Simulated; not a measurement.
# F vacancy in LiF: how the atoms around it move

An F vacancy in LiF, a crystal with space group Fm3̄m: charge state −1, in a supercell of 53 atoms. The atoms were relaxed with PBEsol.

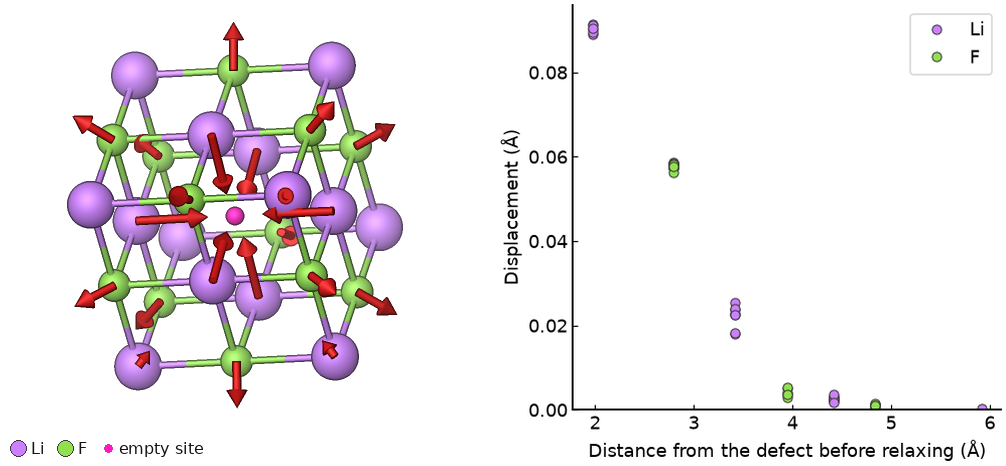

Left: the surroundings of the defect before relaxing, with arrows 16 times as long as the displacements. Right: how far each atom moves.

The nearest neighbours of the empty site are six Li. Their distance from it shrinks from 1.97 to 1.88 Å on average. The largest displacement is 0.09 Å; beyond 4.2 Å, half the shortest distance between a defect and its periodic image, no atom moves by more than 0.01 Å.

Run time: 15 s on 4 threads of Arm Neoverse V1, shared host (relaxation of atoms, PBEsol, Li27F26, 53 atoms, charge -1, k-mesh 1×1×1, cutoff 420 eV).
